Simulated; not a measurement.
CoO

Input file:

```
crystal:
  lattice:
    - [0.0, 2.1315, 2.1315]
    - [2.1315, 0.0, 2.1315]
    - [2.1315, 2.1315, 0.0]
  atoms:
    - { symbol: Co, position: [0.0, 0.0, 0.0], spin: 2.0 }
    - { symbol: O, position: [0.5, 0.5, 0.5] }
hamiltonian:
  xc: lda
  pseudopotentials: { kind: paw }
magnetization:
  spin_polarized: true
kpoints:
  mp_grid: { grid: [8, 8, 8] }
scf:
  occupations: { method: fermi_dirac, width: 0.05 }
output:
  forces: true
  stress: true
  eigenvalues: true
  write_density: true
  write_potential: true
  elf: true
  volumetric_format: npy
relax:
  f_tol: 0.01
  max_steps: 40
  cell: { stress_tol: 0.05, p_target: 10.0 }
```

Command:

```sh
dft run input.yaml --threads 2 --pin off --max-ram 5632MiB --backend cpu --events-out ev --progress --plain --runs-dir out
```

Below, planes, directions and counts refer to the conventional cell (a = 4.01 Å, b = 4.01 Å, c = 4.01 Å, α = 90.00°, β = 90.00°, γ = 90.00°).

The fields are those of the run's last geometry, not of the input's.

Space group Fm-3m; computed pressure about 10 GPa in this cell; spin-polarised.

Method: Kohn-Sham DFT of a periodic cell, LDA, built-in PAW.

The density is the valence pseudo-density of a PAW calculation; it isn't the true density close to the nuclei.

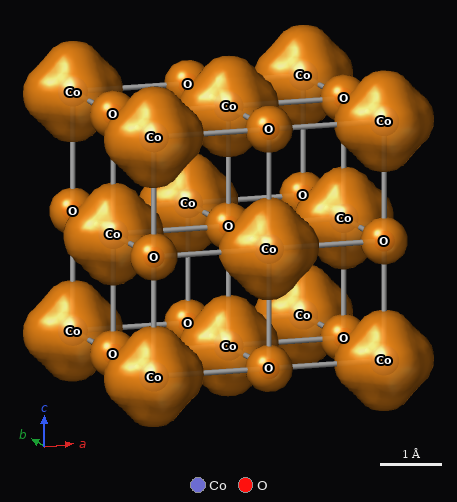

Figure 1. Isosurfaces of the spin density (up minus down) at +0.15 (orange) and −0.15 e/Å³ (purple), seen slightly off an axis. Sticks mark near contacts.

Q: Which atoms carry the moments, and with what signs?

A: The spin density sits on Co: +1.5 μB (×4) in one cell of 8 atoms, with smaller moments on other sites: O (up to +0.14 μB): parallel moments, as they must be, since the calculation's own cell holds one magnetic site. The cell of the calculation (2 atoms) carries 1.8 μB of net spin moment. Only one sign reaches the isovalue.

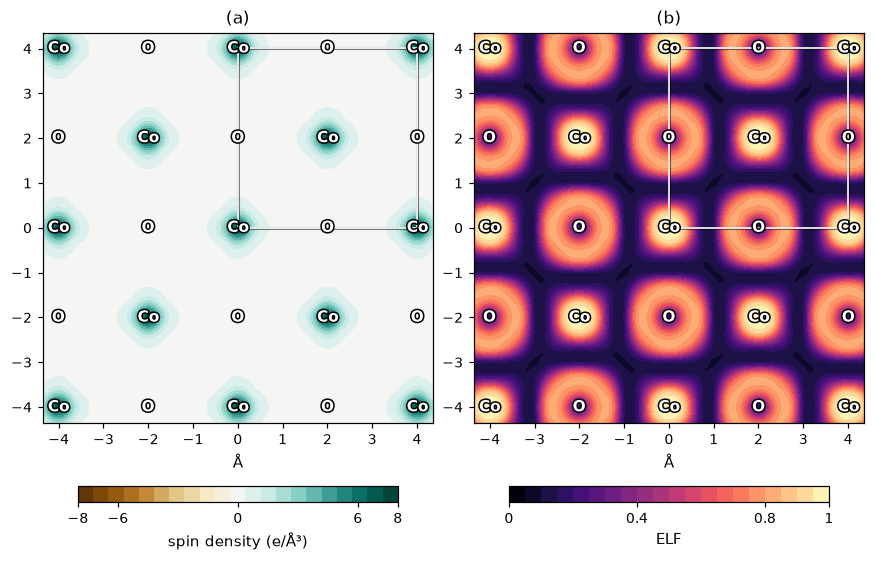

Figure 2. (a) spin density (up minus down); (b) electron localisation function on the (010) plane of the conventional cell.

Q: Interpret the plot.

A: The plane passes through Co and O nuclei. Co–O (2.00 Å): the ELF peaks at about 0.80 in the valence shell of O, 0.6 Å from its nucleus, and is about 0.15 at the midpoint; no localised pair shows between them. The features right at Co lie inside the PAW spheres, where the map follows smoothed inner orbitals and isn't to be read closely.

Q: Metal or insulator at this level of theory?

A: It is metallic or semimetallic at this level of theory: no gap opens; semilocal functionals without U, or without the true magnetic order, often close the gap of such compounds.

The LDA cell relaxation behind this (2 atoms in its input) took 6 s of wall time on 2 threads of Intel Xeon 6975P-C (Granite Rapids), with a peak memory of 0.34 GiB. The host was shared, and the program was a development build.
